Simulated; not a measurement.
# F_N (+1) in a 126-atom cell of Si3N4 (P6_3/m), part 2 of 2

Aim: the structure, spin and electronic states of F_N in Si3N4 (P6_3/m) with charge +1. The model is a cell of 126 host atoms with 1 N taken out and 1 F put in.

Plane-wave PAW DFT, PBEsol; relaxation and single points of a defect supercell at fixed charge in a uniform background.

So far: Set-up; Geometry, PBEsol.

## 2. Geometry, PBEsol (continued)

Level of this step: plane-wave PAW DFT, PBEsol; relaxation of all atoms of a defect supercell at fixed charge in a uniform background; PAW set soft_1.

The steps of the relaxation:

```tsv
step	energy less that of the first step (eV)	largest force component (eV/Å)
1	0.0000	7.1256
2	-4.1937	4.3899
3	-6.6674	0.8077
4	-6.9436	0.9995
5	-7.1316	0.6914
6	-7.1976	0.8911
7	-7.3484	0.5193
8	-7.3360	0.9060
9	-7.4150	0.3131
10	-7.4223	0.4029
11	-7.4475	0.3392
12	-7.4909	0.3867
13	-7.4383	0.6951
14	-7.5198	0.2881
15	-7.5359	0.0607
16	-7.5377	0.0334
17	-7.5379	0.0205
18	-7.5382	0.0035
```

Relaxation steps 8, 13 were tried and not accepted.

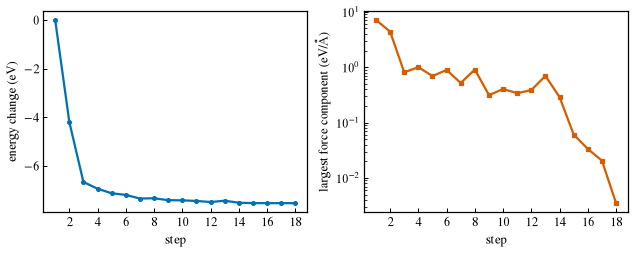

Energy and largest force along the relaxation.

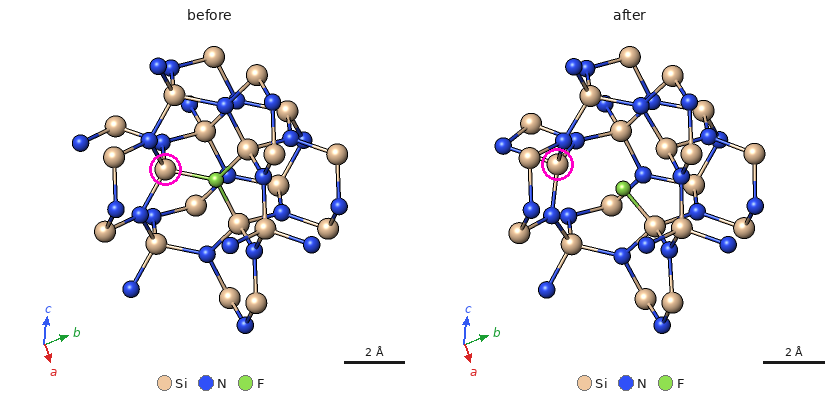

Before and after: the atoms that start within 5 Å of the centre. Si56, which moves most, is ringed if it is among them.

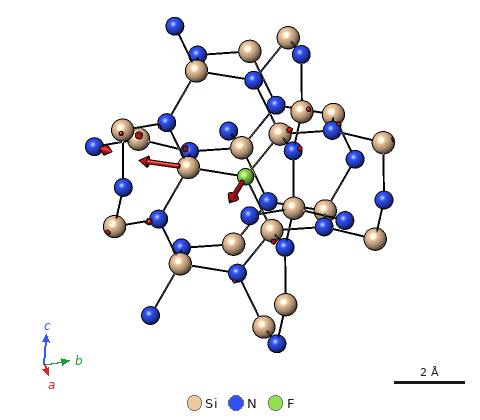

Displacements in the relaxation from the typed sites near the centre, exaggerated, the mean shift taken out; the longest in the cell stands for 0.82 Å.

The atoms that moved most (Å, from the sites as typed, ahead of the random displacement, the mean shift of all atoms taken out):

```tsv
atom	dx	dy	dz	length
Si56	0.017	-0.823	-0.038	0.824
F83	-0.150	-0.296	-0.513	0.611
N76	0.070	0.277	0.000	0.285
Si52	-0.140	-0.056	0.004	0.151
N74	0.020	-0.129	-0.056	0.142
Si101	0.006	0.104	0.065	0.123
N62	-0.071	-0.079	-0.002	0.106
Si59	-0.008	0.022	-0.102	0.105
```

The largest force component ends at 0.0035 eV/Å, within the tolerance of 0.02 eV/Å. The energy fell by 7.54 eV, counted from the randomly displaced start.

Neighbours of F83 at the end:

```tsv
atom	distance (Å)
Si59	1.649
Si56	2.335
Si101	2.445
N41	2.479
N74	2.548
N62	2.604
N66	2.767
N71	2.832
Si14	2.836
N81	2.866
Si44	2.891
```

Among the bonds that opened: Si101–F83 1.74 to 2.45 Å.

Among the atoms that came to bonding distance: Si56–Si52 2.56 Å (from 3.00).

## 3. Single point on the relaxed structure

The relaxed structure is kept and the sampling changed to a 2×2×2 shifted mesh. This run also reports how far each state near the gap is spread, and the spin density at the nuclei.

The sampling is now a 2×2×2 shifted mesh.

Contents of qp1_M1.point/input.yaml:

```yaml
crystal:
  checkpoint: "../qp1_M1.relax.run"
  host: checkpoint
total_charge: 1
basis:
  ecutwfc: 420
  xc_grid: 2
hamiltonian:
  xc: pbesol
  pseudopotentials: { kind: paw, paw: { folder: soft_1 }, xc_functional: pbe }
kpoints:
  mp_grid: { grid: [2, 2, 2], shift: [0.5, 0.5, 0.5] }
magnetization:
  spin_polarized: true
  initial_magnetization: 1
  spin_locking: { lock_magnetization: hard }
scf:
  occupations: { method: fermi_dirac, width: 0.01 }
  max_iter: 100
output:
  forces: true
  eigenvalues: true
  charged_corrections:
    epsilon: [4.29, 4.29, 4.37]
    static_epsilon: [8.29, 8.29, 8.25]
    defect_position: [0.576408, 0.453208, 0.583333]
  eigenstates: { localisation: true }
  populations: true
  efg: {}
  band_densities: [{ bands: [v1, v1] }, { bands: [c1, c1] }]
  write_density: true
  write_potential: true
  volumetric_format: npy
  elf: true
checkpoint:
  read: "../qp1_M1.relax.run"
  write: "../qp1_M1.point.run"
  compress: false
  write_wavefunctions: false
  write_every: 100000
```

Started as:

```sh
$ dft run input.yaml --threads 8 --pin off --max-ram 22609MiB --backend cpu --events-out ev --progress --plain --runs-dir out
```

Numbers of over 12 decimals in the logs are rounded to 6 here.

What it wrote:

```text
[...]
crystal.checkpoint: the structure is that of <dir>, a `relax` run, at its step 18: its result, under pbesol at a charge of 1 e; 126 atoms read, 0 with a starting moment; crystal.structure_sha256 for this input is
[...]
Crystal: 126 atoms, lattice volume = 1318.628 Å³
Basis set: ecut = 420 eV, 25805 PW (Γ), exchange–correlation on 180×180×120 points (8 copies of the dense FFT grid, shifted against one another)
Bands: 415, of which v1, the nominal top of the filled ones, is band 289 counted from 1 (288 counted from 0)
Symmetry: 1 space group operations
[...]
k-points: 4 of 8 (time reversal used)
[...]
Starting moments: Σ|m| = 1 μB on 126 of 126 sites; this step starts from the density that it was given
[...]
iter 1 solved again at ethr=5.25e-8 eV; its pass at ethr=3.10e-3 eV (dr2=3.03e-4 eV) is discarded
[...]
SCF iter   5: F=-61391.095982 eV  HF=-61391.095982 eV  |F-HF|=2.52e-9  |Δ(HF+E_count)|=   2.16e-8  Δρ=2.30e-7 (↑2.28e-7 ↓2.30e-7)  dr2=3.16e-9  dr2_m=1.97e-11  M=1.000 μB ∫|m|=1.035 μB  ethr=3.77e-12  ⟨swp⟩=7.5  Hψ=16355  notcnv=0
SCF 1 converged in 5 iterations: F = -61391.095982 eV  dr2 = 3.16e-9
[...]
SCF converged after 5 iterations
Magnetization: 1.0000 μB (289.0000 up, 288.0000 down)
Absolute magnetization: 1.0368 μB (∫|ρ↑−ρ↓|, with the PAW one-centre terms)
[...]
Per-site moments (μB) at R_I (Å): [(2.1169264744728768e-5, 0.716257), (9.5224668494577e-6, 0.716217), (1.053911764819966e-5, 0.714286), [... 123 left out ...]
Free energy (F): -61391.095982 eV
[...]
Internal energy: -61391.095982 eV  (E = F + TS)
E sigma→0 (E₀):  -61391.095982 eV
Fermi energy:    10.477830 (↑ 11.126764, ↓ 9.519836) eV
[...]
--- Forces (eV/Å), atoms counted from 1 ---
  atom   1  Si    -0.00024993     0.00062112     0.00099075
  atom   2  Si     0.00037712    -0.00004853    -0.00136556
  [... 53 atoms left out ...]
  atom  56  Si     0.00124135    -0.00043068    -0.00369361
  [... 2 atoms left out ...]
  atom  59  Si    -0.00075953    -0.00224542     0.00154409
  [... 2 atoms left out ...]
  atom  62  N      0.00035449    -0.00026874    -0.00045361
  [... 3 atoms left out ...]
  atom  66  N     -0.00038895     0.00261803     0.00005946
  [... 14 atoms left out ...]
  atom  81  N     -0.00134007     0.00212584     0.00135399
  [... 1 atom left out ...]
  atom  83  F      0.00064480     0.00086564    -0.00089966
  [... 17 atoms left out ...]
  atom 101  Si     0.00178968    -0.00041691     0.00046818
  [... 14 atoms left out ...]
  atom 116  N     -0.00095112    -0.00139413    -0.00023586
  [... 6 atoms left out ...]
  atom 123  N      0.00156833     0.00006823    -0.00122182
  [... 1 atom left out ...]
  atom 125  N     -0.00067726    -0.00262752     0.00228539
  [... 1 atom left out ...]
  max |Σ_I F_I| component: 1.64e-5 eV/Å
--- PAW observables at the nuclei: V_zz in 10²¹ V/m², potentials from the cell's mean, atoms counted from 1 ---
  [... 110 lines on atoms farther from the defect left out ...]
  atom  56  Si V_zz =    +8.299418   η = 0.0942   by run symmetry: allowed
            electrostatic potential = -1359.018696 V   contact ρ = 12821.565493 e/Å³   contact ρ_s (e/Å³): all electrons +0.006134, valence +0.006646
  [... 4 lines on atoms farther from the defect left out ...]
  atom  59  Si V_zz =    +5.171741   η = 0.3864   by run symmetry: allowed
[...]
atom  62  N  V_zz =    -4.237068   η = 0.3814   by run symmetry: allowed
[...]
atom  66  N  V_zz =    -4.470551   η = 0.1022   by run symmetry: allowed
[...]
atom  81  N  V_zz =    -5.150948   η = 0.0626   by run symmetry: allowed
[...]
atom  83  F  V_zz =   +12.618274   η = 0.0393   by run symmetry: allowed
[...]
atom 101  Si V_zz =    +1.189375   η = 0.4146   by run symmetry: allowed
[...]
atom 116  N  V_zz =    -4.632968   η = 0.3287   by run symmetry: allowed
[...]
atom 123  N  V_zz =    -4.654009   η = 0.0504   by run symmetry: allowed
[...]
atom 125  N  V_zz =    -4.723320   η = 0.1532   by run symmetry: allowed
[...]
F Makov-Payne    = n/a  (the rows are of the electrons' constant alone; dft place-levels tells what screens the charge)
[...]
--- Band table (eV; the first three rows and the last of 8) ---
[...]
[... further k-points left out ...]
--- Löwdin populations: 126 sites ---
  site symbol       q [e]    m [muB]
     0     Si      2.6397     0.0001
     1     Si      2.6399    -0.0000
  [... 53 atoms left out ...]
    55     Si      2.6446     0.0034
  [... 2 atoms left out ...]
    58     Si      2.5590     0.0448
  [... 2 atoms left out ...]
    61      N      5.8864     0.0013
  [... 3 atoms left out ...]
    65      N      5.8982     0.0070
  [... 14 atoms left out ...]
    80      N      5.8909     0.0039
  [... 1 atom left out ...]
    82      F      7.4052     0.0628
  [... 17 atoms left out ...]
   100     Si      2.9800     0.6358
  [... 14 atoms left out ...]
   115      N      5.8863     0.0024
  [... 6 atoms left out ...]
   122      N      5.8815     0.0422
  [... 1 atom left out ...]
   124      N      5.8818     0.0224
  [... 1 atom left out ...]
  spilling = 0.014008 (of n_electrons = 577.000000)
--- Band densities, each state counted as filled ---
  window                                       electrons  max residual (eV)  cut levels
  bands: [v1, v1]                    1.000000 + 1.000000             2.1e-4           0
  bands: [c1, c1]                    1.000000 + 1.000000             1.1e-4           0
```

It took 5 min on 8 threads of Arm Neoverse V2, shared host; peak memory 16 GiB.

Under PBEsol at a 2×2×2 shifted mesh the largest force component on this structure is 0.00 eV/Å.

From eigenstates.tsv, first k-point; energies on the run's zero. The participation number counts the atoms that a state is spread over, of 126; bands count from 0.

```tsv
spin	band	energy (eV)	occupation	participation	largest share on	share
down	282	7.579	1.00	21.3	N106	0.09
down	283	7.625	1.00	61.0	N22	0.03
down	284	7.698	1.00	30.4	N24	0.08
down	285	7.774	1.00	32.3	N63	0.07
down	286	7.811	1.00	57.2	N105	0.05
down	287	7.885	1.00	41.0	N63	0.06
down	288	11.070	0.00	5.5	Si101	0.38
down	289	12.389	0.00	30.1	Si56	0.10
down	290	12.562	0.00	73.5	Si46	0.04
down	291	12.669	0.00	79.1	Si88	0.04
down	292	12.776	0.00	105.5	Si59	0.02
up	283	7.622	1.00	60.6	N22	0.04
up	284	7.685	1.00	33.5	N24	0.07
up	285	7.771	1.00	32.1	N63	0.07
up	286	7.805	1.00	58.6	N105	0.05
up	287	7.880	1.00	39.0	N63	0.06
up	288	9.886	1.00	4.7	Si101	0.41
up	289	12.377	0.00	31.0	Si56	0.10
up	290	12.559	0.00	74.1	Si46	0.05
up	291	12.617	0.00	72.0	Si59	0.05
up	292	12.748	0.00	95.2	Si56	0.03
up	293	12.823	0.00	64.2	Si52	0.04
```

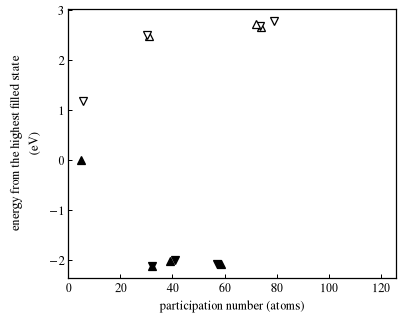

States next to the filling edge at the first k-point: energy against spread. Filled marks are occupied, open marks empty; triangles up and down are the spins.

Under PBEsol at the first k-point of a 2×2×2 shifted mesh, the highest filled state is spin up, spread over 5 of 126 atoms, and the lowest empty one, 1.18 eV above it, is spin down, spread over 5 of 126 atoms.

Valence electrons by atom (Löwdin), nearest atoms first, with the excess over far atoms of the same element, which can also hold differences between inequivalent host sites (the log counts sites from 0):

```tsv
atom	distance from the centre (Å)	electrons	excess
F83	0.61	7.405	-
Si59	1.84	2.559	-0.080
Si101	1.85	2.980	0.341
Si56	2.56	2.645	0.006
N81	2.78	5.891	-0.009
N66	2.82	5.898	-0.002
N116	2.84	5.886	-0.014
N62	2.89	5.886	-0.014
```

The largest moments in the atoms' spheres: Si101 0.12, F83 0.07, N108 0.05, N123 0.04, N125 0.03, N103 0.01 μB.

Isotropic hyperfine couplings from the contact spin densities (Fermi contact term with core polarisation, no dipolar part), the largest:

```tsv
atom	isotope	distance from the centre (Å)	contact spin density (e/Å³)	A (MHz)
F83	19F	0.61	1.93	1203.3
Si101	29Si	1.85	6.85	-902.2
Si96	29Si	4.47	0.289	-38.0
Si17	29Si	4.45	0.209	-27.5
N123	14N	2.90	0.506	24.2
N108	14N	2.94	0.360	17.2
N125	14N	2.91	0.327	15.7
Si54	29Si	3.32	0.107	-14.0
Si98	29Si	3.35	0.0731	-9.6
Si12	29Si	4.40	0.0688	-9.1
```

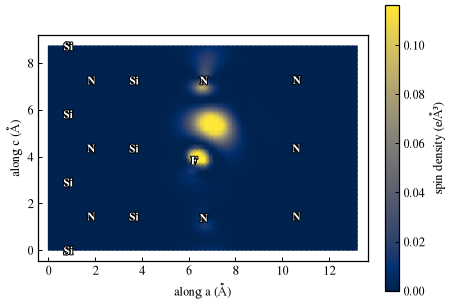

Spin density in the ac plane at fractional y = 0.453, through the centre, with atoms of Si and N and F within 0.45 Å of it.

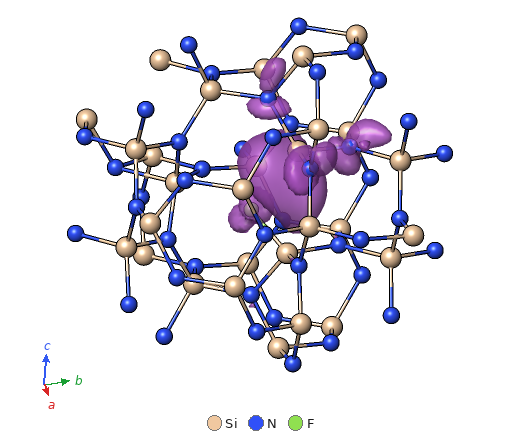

Surface of spin density = 0.016 e/Å³, which holds about 70 % of the integral of its size. Atoms within 5.5 Å of the centre are drawn.

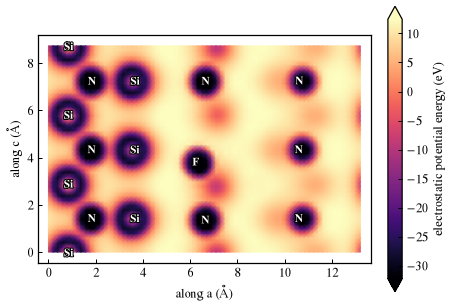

Electrostatic potential energy in the ac plane at fractional y = 0.453, through the centre, with atoms of Si and N and F within 0.45 Å of it. With pseudopotentials it is smooth inside the atoms' cores, unlike the true potential.

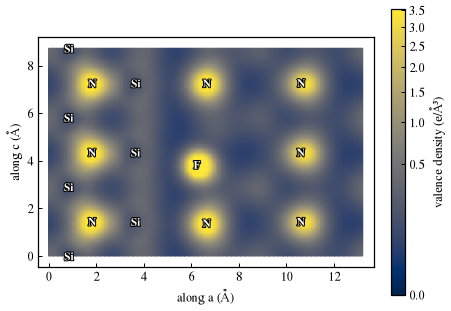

Valence density in the ac plane at fractional y = 0.453, through the centre, with atoms of Si and N and F within 0.45 Å of it. It is the smooth field of the valence electrons, not physical close to the nuclei. The colour scale is stretched toward low values.

From the caveats of place-levels on the PBEsol run of this state at a 2×2×2 shifted mesh, each cut to its opening words:

- charge +1 (1 μB): the far atoms show a dipole or second moment of the defect's charge, for which the correction takes or leaves out 0.058 eV: further moments aren't read, and [...]
- charge +1 (1 μB): flagged: stability check not made

## 4. Outcome

```json
{
  "charge": "+1",
  "total moment": "1.00 μB, locked in the input",
  "energy gained in the first finished relaxation of this state as set up": "7.54 eV, from the randomly displaced start",
  "largest displacement from the ideal sites": "0.82 Å",
  "neighbours of F83": "Si 1.65, Si 2.33, Si 2.45, N 2.48, N 2.55, N 2.60 Å",
  "move of F83 off its site": "0.61 Å",
  "highest filled state at the first k-point": "spin up, spread over 5 of 126 atoms",
  "lowest empty state at the first k-point": "1.18 eV above it, spin down, spread over 5 of 126 atoms",
  "largest contact hyperfine coupling": "1203 MHz (19F, F83)"
}
```

**Reading.** At charge +1 the cell relaxes by 7.54 eV from its start (a figure that depends in part on that start) in its first finished relaxation; after the last one (PBEsol) atoms stand up to 0.82 Å from the ideal sites; at the first k-point the highest filled state is spread over 5 of 126 atoms and the lowest empty one lies 1.18 eV above it. place-levels (PBEsol) holds charge +1 at 1 μB, and puts (+2/+1) at 2.23 eV (no change of the lowest state) and (+1/0) at 1.34 eV (no change of the lowest state) above the valence top, with a gap of 4.19 eV. The energy fell by 7.538 eV from the randomly displaced start; against the sites as typed, Si56 ends farthest off, by 0.82 Å, once the mean shift is taken out. F83 ends 0.61 Å from where it was put, so the defect's name tells the start alone. Against a neutral run at the same places, place-levels reads the difference in charge as narrow (1.35 Å where it is widest against the cell, wide from 1.51 Å); the carrier so read can be that of either run. What this leaves open: the images are only 8.7 Å apart; PBEsol makes the gap too small and tends to spread out bound carriers.

[Logs are printed without paths, hosts, clocks, repeated set-up lines and the standing remarks that a program may print on its own settings, such as how far it seeks lower states.]

[Hosts, paths, dates, database ids (printed as entryN), source tags and the programs' standing remarks are cut or masked in the printed files.]

[A defect's name tells the site on which it was built; relaxed atoms can leave that site.]

[For some hosts the program warned that the k-mesh of the response run may be too coarse for force constants and the static dielectric constant; such warnings are not shown here.]
